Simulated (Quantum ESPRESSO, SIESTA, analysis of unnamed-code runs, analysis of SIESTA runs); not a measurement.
# Levels of V_Cl in KCl (Fm-3m), rung by rung (SIESTA), part 3 of 5

We place the charge-transition levels of V_Cl in KCl (Fm-3m) with atom-centred orbitals, then repeat the energies at other levels of method to see what holds. Model: a cell of 64 host atoms with 1 Cl taken out.

SIESTA 5.4.2; SIESTA numerical-orbital DFT, PBEsol, DZP basis, PseudoDojo 0.4.1 potentials converted to PSML; charged supercells in a uniform background, point-charge correction with alignment at far sites.

So far. Step 2 (Band edges): The gap at this level is 4.89 eV. Step 3 (Relaxing each charge state): Against the host's sites the lattice moves most at charge +1 (0.20 Å); the smallest move among the states is 0.05 Å.

**4. Corrections and levels**

A charged cell interacts with its images and the background. The point-charge term, screened by the static dielectric constant, takes that out, and the potential far from the defect is aligned with the host's. Chemical potentials: Cl (Cl2 molecule) and K (bcc), run alike.

By state, in eV; the first energy still holds the atoms taken out or put in:

```csv
charge,moment (μB),"energy over the host, electrons at the valence top",point-charge term,potential shift at far sites,its spread,correction
−1,0,454.003,0.305,0.058,0.010,0.246
0,1,449.251,0.000,-,-,0.000
+1,0,445.081,0.305,0.019,0.026,0.324
```

Potentials at atomic sites for charge −1, some of the atoms; distances and the model charge refer to the site on which the defect was built:

```csv
atom,distance from that site (Å),potential less the host's (eV),point-charge model (eV)
K12,3.100,0.168,0.298
Cl61,4.535,0.037,0.045
Cl45,4.548,0.038,0.044
K10,5.457,-0.027,-0.041
K41,5.470,-0.023,-0.042
K17,7.070,-0.009,-0.076
K48,7.078,-0.007,-0.076
Cl39,7.761,-0.065,-0.114
Cl6,7.764,-0.063,-0.114
Cl54,8.955,-0.054,-0.125
K34,9.499,-0.104,-0.149
```

Over the charge states the far sites scatter by a standard deviation of up to 0.03 eV about the model once its mean shift is taken off, which is the uncertainty of the alignment.

Limit set by the element alone; other compounds of these elements are not counted. Chemical potentials from the elements' reference states: Cl 0.00 eV, K -4.25 eV. Formation energy by charge state (Cl-rich; gap 4.89 eV):

```csv
charge,at valence top (eV),at conduction bottom (eV),correction included (eV)
+1,0.96,5.85,0.32
0,4.80,4.80,0.00
−1,9.80,4.91,0.25
```

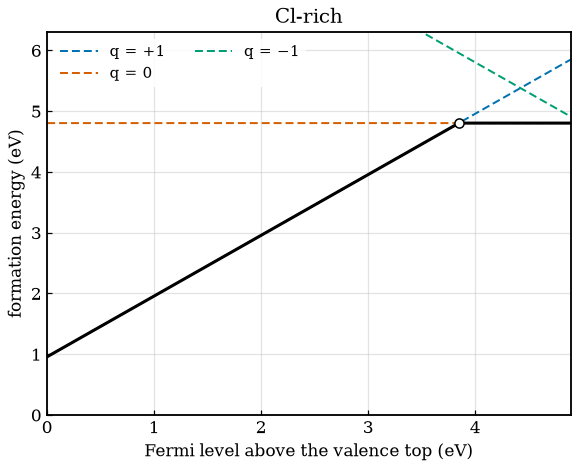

Formation energy against Fermi level; the thick line follows the lowest charge state and circles mark the transition levels.

Limit set by the element alone; other compounds of these elements are not counted. Chemical potentials from the elements' reference states: K 0.00 eV, Cl -4.25 eV. Formation energies (K-rich), with the Fermi level at the valence top and at the conduction bottom (gap 4.89 eV):

```csv
charge,at valence top (eV),at conduction bottom (eV),correction included (eV)
+1,-3.29,1.60,0.32
0,0.55,0.55,0.00
−1,5.55,0.66,0.25
```

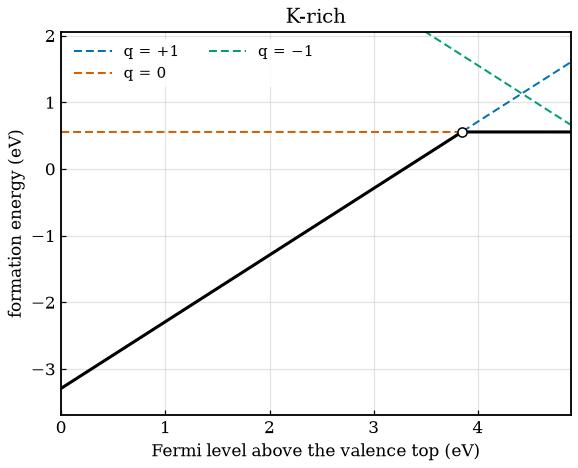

Formation energy against Fermi level; the thick line follows the lowest charge state and circles mark the transition levels.

So at this level: (+1/0) at 3.85 eV (4.17 without the correction) and (0/−1) at 5.00 eV (4.75 without the correction), in a gap of 4.89 eV. (0/−1) lies outside the gap, so the charge beyond is not the lowest at any Fermi level in the gap, within the error of the correction.

**5. SIESTA, PBEsol, DZP, mesh 300 Ry, energy shift 0.02 Ry, with orbitals at the vacancy, k = ¼**

The orbitals' energy shift goes from 0.005 to 0.02 Ry on the same structures. A larger shift confines the orbitals more: the run is cheaper, and the tails that carry anions and vacancy electrons are cut.

Input file defect.fdf:

```
SystemName                      K32Cl31
SystemLabel                     defect
NumberOfSpecies                 3
NumberOfAtoms                   64
%block ChemicalSpeciesLabel
  1   19 K
  2   17 Cl
  3  -17 Cl_ghost
%endblock ChemicalSpeciesLabel
LatticeConstant                 1.0 Ang
%block LatticeVectors
    12.668644000     0.000284000     0.000284000
     0.000284000    12.668644000     0.000284000
     0.000284000     0.000284000    12.668644000
%endblock LatticeVectors
AtomicCoordinatesFormat         Fractional
%block AtomicCoordinatesAndAtomicSpecies
     0.000423721     0.000054691     0.000048455  1
     0.001354000     0.251043068     0.251248304  1
     0.250127154     0.000117050     0.250361754  1
[... 9 atom lines left out ...]
    -0.000540023     0.000449845     0.750815796  2
[... 6 atom lines left out ...]
     0.249986421     0.749998735     0.000088960  1
[... 5 atom lines left out ...]
     0.001400266     0.749657893     0.748703547  1
[... 1 atom line left out ...]
     0.249619007     0.745265168     0.500039582  1
    -0.003627779     0.500789605     0.752855934  2
[... 27 atom lines left out ...]
     0.499475277     0.749164266     0.749194025  1
[... 6 atom lines left out ...]
     0.250000000     0.500000000     0.500000000  3
%endblock AtomicCoordinatesAndAtomicSpecies
%block kgrid.MonkhorstPack
    1   0   0  0.25
    0   1   0  0.25
    0   0   1  0.25
%endblock kgrid.MonkhorstPack
XC.Functional                   GGA
XC.Authors                      PBEsol
PAO.BasisSize                   DZP
PAO.EnergyShift                 0.02 Ry
Mesh.Cutoff                     300 Ry
NetCharge                       -1.0
OccupationFunction              FD
ElectronicTemperature           0.01 eV
MaxSCFIterations                150
SCF.MustConverge                true
SCF.Mixer.Method                Pulay
SCF.Mixer.Weight                0.2
SCF.Mixer.History               10
SCF.DM.Tolerance                1.0e-4
SCF.H.Tolerance                 1.0e-3 eV
WriteForces                     true
Charge.Mulliken                 end
SaveRho                         true
SaveElectrostaticPotential      true
Charge.Hirshfeld                end
Charge.Voronoi                  end
```

Started as:

```bash
$ OMP_NUM_THREADS=1 siesta defect.fdf > defect.out
```

What it wrote:

```text
Version         : 5.4.2

                           ***********************
                           *  WELCOME TO SIESTA  *
                           ***********************

[...]
reinit: Reading from file defect.fdf

reinit: -----------------------------------------------------------------------
reinit: System Name: K32Cl31
reinit: -----------------------------------------------------------------------
reinit: System Label: defect
reinit: -----------------------------------------------------------------------

initatom: Reading input for the pseudopotentials and atomic orbitals ----------
Species number:   1 Atomic number:   19 Label: K
Species number:   2 Atomic number:   17 Label: Cl
Species number:   3 Atomic number:  -17 Label: Cl_ghost (floating PAOs)

[... pseudopotential checks and orbital generation ...]

prinput: Basis input

PAO.BasisType split

%block ChemicalSpeciesLabel
    1   19 K                       # Species index, atomic number, species label
    2   17 Cl                      # Species index, atomic number, species label
    3  -17 Cl_ghost                # Species index, atomic number, species label
%endblock ChemicalSpeciesLabel

%block PAO.Basis                 # Define Basis set
# WARNING: This information might be incomplete!
K                     4                    # Species label, number of l-shells
 n=3   0   1                         # n, l, Nzeta
   3.247
   1.000
 n=4   0   2                         # n, l, Nzeta
   9.041      7.167
   1.000      1.000
 n=3   1   1                         # n, l, Nzeta
   3.737
   1.000
 n=4   1   1                         # n, l, Nzeta
   9.041
   1.000
Cl                    2                    # Species label, number of l-shells
 n=3   0   2                         # n, l, Nzeta
[...]
(Free)E + p*V (eV/cell)   -39990.2860
Target enthalpy (eV/cell)   -39969.3388
[...]
siesta: Final energy (eV):
siesta:  Band Struct. =   -8137.211866
siesta:       Kinetic =   13801.370968
siesta:       Hartree =    8894.749911
siesta:         Exch. =   -8574.099479
siesta:         Corr. =    -742.037833
siesta:   Exch.-corr. =   -9316.137312
siesta:  Ion-electron =  -31222.628797
siesta:       Ion-ion =  -22126.693589
siesta:         Total =  -39969.338818
siesta:         Fermi =      -1.874826
[...]
siesta: Atomic forces (eV/Ang):
siesta:      1   -0.000999    0.003124   -0.002502
siesta:      2   -0.007798   -0.000916   -0.009642
siesta:      3   -0.001606   -0.000399    0.008933
[...]
siesta:     63   -0.000775    0.003631    0.003589
siesta:     64    0.003511   -0.000704    0.001067
siesta: ----------------------------------------
siesta:    Tot   -0.001644   -0.003272   -0.001931
[...]
siesta: Stress tensor (static) (eV/Ang**3):
siesta:     0.010288    0.000116    0.000107
siesta:     0.000116    0.010319    0.000108
siesta:     0.000107    0.000108    0.010300
[...]
siesta: Cell volume =       2033.248198 Ang**3
[...]
siesta: Pressure (static):
siesta:                Solid            Molecule  Units
siesta:          -0.00011221         -0.00011322  Ry/Bohr**3
siesta:          -0.01030231         -0.01039583  eV/Ang**3
siesta:         -16.50611383        -16.65595170  kBar
[...]
mulliken: Qtot =      506.000

Mulliken Atomic Populations:
Atom #   charge [q] valence [e]  Species
     1    -0.105703    9.105703  K
     2    -0.103517    9.103517  K
     3    -0.140052    9.140052  K
[...]
5     0.094712    6.905288  Cl
     6     0.094850    6.905150  Cl
     7     0.093741    6.906259  Cl
[...]
58    -0.139817    9.139817  K
    59    -0.139925    9.139925  K
[...]
62     0.104231    6.895769  Cl
    63     0.095056    6.904944  Cl
    64     7.010377   -0.010377  Cl_ghost
 Total     6.000000

[...]
Job completed
```

On the kept structures the largest force at this level is 0.08 eV/Å, so they are close to rest here too.

By state, in eV; the first energy still holds the atoms taken out or put in:

```csv
charge,moment (μB),"energy over the host, electrons at the valence top",point-charge term,potential shift at far sites,its spread,correction
−1,0,453.323,0.305,0.044,0.010,0.261
0,1,448.670,0.000,-,-,0.000
+1,0,444.603,0.305,0.008,0.026,0.313
```

Against the first level the gap goes from 4.89 to 4.87 eV, and the level that moves most, (+1/0), from 3.85 to 3.75 eV.

**6. SIESTA, PBEsol, DZP, mesh 300 Ry, energy shift 0.01 Ry, with orbitals at the vacancy, k = ¼**

The orbitals' energy shift goes from 0.005 to 0.01 Ry on the same structures. A larger shift confines the orbitals more: the run is cheaper, and the tails that carry anions and vacancy electrons are cut.

Input file defect.fdf:

```
SystemName                      K32Cl31
SystemLabel                     defect
NumberOfSpecies                 3
NumberOfAtoms                   64
%block ChemicalSpeciesLabel
  1   19 K
  2   17 Cl
  3  -17 Cl_ghost
%endblock ChemicalSpeciesLabel
LatticeConstant                 1.0 Ang
%block LatticeVectors
    12.668644000     0.000284000     0.000284000
     0.000284000    12.668644000     0.000284000
     0.000284000     0.000284000    12.668644000
%endblock LatticeVectors
AtomicCoordinatesFormat         Fractional
%block AtomicCoordinatesAndAtomicSpecies
    -0.000635271     0.000095368    -0.000028878  1
    -0.000649286     0.249272251     0.249216206  1
     0.250060805     0.000161528     0.248742007  1
[... 9 atom lines left out ...]
     0.001345223     0.000571800     0.748903628  2
[... 6 atom lines left out ...]
     0.250017173     0.751539706     0.000018515  1
[... 5 atom lines left out ...]
    -0.000632948     0.751435907     0.750662247  1
[... 1 atom line left out ...]
     0.249464648     0.764782495     0.499938111  1
     0.005725752     0.500701581     0.743973402  2
[... 27 atom lines left out ...]
     0.501179482     0.750955301     0.751025239  1
[... 6 atom lines left out ...]
     0.250000000     0.500000000     0.500000000  3
%endblock AtomicCoordinatesAndAtomicSpecies
%block kgrid.MonkhorstPack
    1   0   0  0.25
    0   1   0  0.25
    0   0   1  0.25
%endblock kgrid.MonkhorstPack
XC.Functional                   GGA
XC.Authors                      PBEsol
PAO.BasisSize                   DZP
PAO.EnergyShift                 0.01 Ry
Mesh.Cutoff                     300 Ry
NetCharge                       1.0
OccupationFunction              FD
ElectronicTemperature           0.01 eV
MaxSCFIterations                150
SCF.MustConverge                true
SCF.Mixer.Method                Pulay
SCF.Mixer.Weight                0.2
SCF.Mixer.History               10
SCF.DM.Tolerance                1.0e-4
SCF.H.Tolerance                 1.0e-3 eV
WriteForces                     true
Charge.Mulliken                 end
SaveRho                         true
SaveElectrostaticPotential      true
Charge.Hirshfeld                end
Charge.Voronoi                  end
```

What it wrote:

```text
Version         : 5.4.2

                           ***********************
                           *  WELCOME TO SIESTA  *
                           ***********************

[...]
reinit: Reading from file defect.fdf

reinit: -----------------------------------------------------------------------
reinit: System Name: K32Cl31
reinit: -----------------------------------------------------------------------
reinit: System Label: defect
reinit: -----------------------------------------------------------------------

initatom: Reading input for the pseudopotentials and atomic orbitals ----------
Species number:   1 Atomic number:   19 Label: K
Species number:   2 Atomic number:   17 Label: Cl
Species number:   3 Atomic number:  -17 Label: Cl_ghost (floating PAOs)

[... pseudopotential checks and orbital generation ...]

prinput: Basis input

PAO.BasisType split

%block ChemicalSpeciesLabel
    1   19 K                       # Species index, atomic number, species label
    2   17 Cl                      # Species index, atomic number, species label
    3  -17 Cl_ghost                # Species index, atomic number, species label
%endblock ChemicalSpeciesLabel

%block PAO.Basis                 # Define Basis set
# WARNING: This information might be incomplete!
K                     4                    # Species label, number of l-shells
 n=3   0   1                         # n, l, Nzeta
   3.483
   1.000
 n=4   0   2                         # n, l, Nzeta
  10.012      7.733
   1.000      1.000
 n=3   1   1                         # n, l, Nzeta
   4.057
   1.000
 n=4   1   1                         # n, l, Nzeta
  10.012
   1.000
Cl                    2                    # Species label, number of l-shells
 n=3   0   2                         # n, l, Nzeta
[...]
2   -0.004155   -0.002546   -0.004175
     3   -0.000660    0.000038   -0.010202
[...]
63   -0.002916   -0.001235   -0.001388
    64    0.001441   -0.000356    0.000532
   Tot   -0.000188   -0.006242    0.002155
   Max    0.027455
   Res    0.004774    sqrt( Sum f_i^2 / 3N )
   Max    0.027455    constrained
[...]
Stress tensor Voigt[x,y,z,yz,xz,xy] (kbar):        1.99        1.99        1.99       -0.01       -0.01        0.00
(Free)E + p*V (eV/cell)   -40000.1904
Target enthalpy (eV/cell)   -39997.6698
[...]
siesta: Final energy (eV):
siesta:  Band Struct. =   -8449.060238
siesta:       Kinetic =   13680.443365
siesta:       Hartree =    8936.397014
siesta:         Exch. =   -8546.108388
siesta:         Corr. =    -739.628944
siesta:   Exch.-corr. =   -9285.737332
siesta:  Ion-electron =  -31535.635680
siesta:       Ion-ion =  -21793.137149
siesta:         Total =  -39997.669781
siesta:         Fermi =      -6.722060
[...]
siesta: Stress tensor (static) (eV/Ang**3):
siesta:     0.001239    0.000003   -0.000005
siesta:     0.000003    0.001241   -0.000004
siesta:    -0.000005   -0.000004    0.001239
[...]
siesta: Cell volume =       2033.248198 Ang**3
[...]
siesta: Pressure (static):
siesta:                Solid            Molecule  Units
siesta:          -0.00001350         -0.00001398  Ry/Bohr**3
siesta:          -0.00123971         -0.00128383  eV/Ang**3
siesta:          -1.98622758         -2.05693043  kBar
[...]
mulliken: Qtot =      504.000

Mulliken Atomic Populations:
Atom #   charge [q] valence [e]  Species
     1     0.170905    8.829095  K
     2     0.156448    8.843552  K
     3     0.201252    8.798748  K
[...]
5    -0.161110    7.161110  Cl
     6    -0.161173    7.161173  Cl
     7    -0.163523    7.163523  Cl
[...]
58     0.201114    8.798886  K
    59     0.201504    8.798496  K
[...]
62    -0.190706    7.190706  Cl
    63    -0.161129    7.161129  Cl
    64     7.012461   -0.012461  Cl_ghost
 Total     8.000000

[...]
Job completed
```

On the kept structures the largest force at this level is 0.04 eV/Å, so they are close to rest here too.

By state, in eV; the first energy still holds the atoms taken out or put in:

```csv
charge,moment (μB),"energy over the host, electrons at the valence top",point-charge term,potential shift at far sites,its spread,correction
−1,0,453.766,0.305,0.055,0.010,0.250
0,1,449.052,0.000,-,-,0.000
+1,0,444.933,0.305,0.014,0.027,0.319
```

Against the first level the gap goes from 4.89 to 4.86 eV, and the level that moves most, (+1/0), from 3.85 to 3.80 eV.

**7. SIESTA, PBEsol, DZP, mesh 300 Ry, energy shift 0.002 Ry, with orbitals at the vacancy, k = ¼**

The orbitals' energy shift goes from 0.005 to 0.002 Ry on the same structures. A smaller shift lets the orbitals reach further, at a higher cost; if the levels stay, the first range was enough.

Edit defect.fdf of step 6 so:

```diff
@@ -42,3 +42,3 @@
 PAO.BasisSize                   DZP
-PAO.EnergyShift                 0.01 Ry
+PAO.EnergyShift                 0.002 Ry
 Mesh.Cutoff                     300 Ry
```

What it wrote:

```text
Version         : 5.4.2

                           ***********************
                           *  WELCOME TO SIESTA  *
                           ***********************

[...]
reinit: Reading from file defect.fdf

reinit: -----------------------------------------------------------------------
reinit: System Name: K32Cl31
reinit: -----------------------------------------------------------------------
reinit: System Label: defect
reinit: -----------------------------------------------------------------------

initatom: Reading input for the pseudopotentials and atomic orbitals ----------
Species number:   1 Atomic number:   19 Label: K
Species number:   2 Atomic number:   17 Label: Cl
Species number:   3 Atomic number:  -17 Label: Cl_ghost (floating PAOs)

[... pseudopotential checks and orbital generation ...]

prinput: Basis input

PAO.BasisType split

%block ChemicalSpeciesLabel
    1   19 K                       # Species index, atomic number, species label
    2   17 Cl                      # Species index, atomic number, species label
    3  -17 Cl_ghost                # Species index, atomic number, species label
%endblock ChemicalSpeciesLabel

%block PAO.Basis                 # Define Basis set
# WARNING: This information might be incomplete!
K                     4                    # Species label, number of l-shells
 n=3   0   1                         # n, l, Nzeta
   4.024
   1.000
 n=4   0   2                         # n, l, Nzeta
  12.231      8.764
   1.000      1.000
 n=3   1   1                         # n, l, Nzeta
   4.801
   1.000
 n=4   1   1                         # n, l, Nzeta
  12.231
   1.000
Cl                    2                    # Species label, number of l-shells
 n=3   0   2                         # n, l, Nzeta
[...]
2   -0.003786   -0.002665   -0.003631
     3   -0.000396    0.000818   -0.002439
[...]
63   -0.002327    0.000420    0.000145
    64    0.000207   -0.000050    0.000092
   Tot   -0.000788    0.001078   -0.000983
   Max    0.029637
   Res    0.004633    sqrt( Sum f_i^2 / 3N )
   Max    0.029637    constrained
[...]
Stress tensor Voigt[x,y,z,yz,xz,xy] (kbar):       -2.40       -2.39       -2.40        0.01        0.01        0.03
(Free)E + p*V (eV/cell)   -40019.7797
Target enthalpy (eV/cell)   -40022.8231
[...]
siesta: Final energy (eV):
siesta:  Band Struct. =   -8889.610307
siesta:       Kinetic =   13621.906253
siesta:       Hartree =    8903.555318
siesta:         Exch. =   -8538.070684
siesta:         Corr. =    -739.544782
siesta:   Exch.-corr. =   -9277.615466
siesta:  Ion-electron =  -31863.016911
siesta:       Ion-ion =  -21407.652341
siesta:         Total =  -40022.823147
siesta:         Fermi =      -5.476208
[...]
siesta: Stress tensor (static) (eV/Ang**3):
siesta:    -0.001500    0.000017    0.000004
siesta:     0.000017   -0.001493    0.000007
siesta:     0.000004    0.000007   -0.001497
[...]
siesta: Cell volume =       2033.248198 Ang**3
[...]
siesta: Pressure (static):
siesta:                Solid            Molecule  Units
siesta:           0.00001630          0.00001453  Ry/Bohr**3
siesta:           0.00149683          0.00133447  eV/Ang**3
siesta:           2.39817945          2.13805532  kBar
[...]
mulliken: Qtot =      504.000

Mulliken Atomic Populations:
Atom #   charge [q] valence [e]  Species
     1     0.603523    8.396477  K
     2     0.600261    8.399739  K
     3     0.598260    8.401740  K
[...]
5    -0.589575    7.589575  Cl
     6    -0.589594    7.589594  Cl
     7    -0.591862    7.591862  Cl
[...]
58     0.598438    8.401562  K
    59     0.598239    8.401761  K
[...]
62    -0.608222    7.608222  Cl
    63    -0.589591    7.589591  Cl
    64     6.996317    0.003683  Cl_ghost
 Total     8.000000

[...]
Job completed
```

On the kept structures the largest force at this level is 0.04 eV/Å, so they are close to rest here too.

By state, in eV; the first energy still holds the atoms taken out or put in:

```csv
charge,moment (μB),"energy over the host, electrons at the valence top",point-charge term,potential shift at far sites,its spread,correction
−1,0,454.175,0.305,0.062,0.010,0.243
0,1,449.382,0.000,-,-,0.000
+1,0,445.171,0.305,0.024,0.026,0.329
```

Against the first level the gap goes from 4.89 to 4.91 eV, and the level that moves most, (0/−1), from 5.00 to 5.04 eV.

(Part 3 of 5 ends here.)

[Logs are printed without paths, hosts, clocks, repeated set-up lines and the standing remarks that a program may print on its own settings, such as how far it seeks lower states.]

[Hosts, paths, dates, database ids (printed as entryN), source tags and the programs' standing remarks are cut or masked in the printed files.]

[For some hosts the program warned that the k-mesh of the response run may be too coarse for force constants and the static dielectric constant; such warnings are not shown here.]

[Charge tables in the logs are Mulliken or Hirshfeld populations, whose sizes and signs can differ; where basis functions stand at a vacancy, SIESTA counts their charge against the missing atom's valence.]

[In relaxation paths of CP2K, step 0 can be the structure after the first move, since the trajectory file begins there, and the last row can be the final structure solved once more.]

[This study's Quantum ESPRESSO runs used version 7.5.]
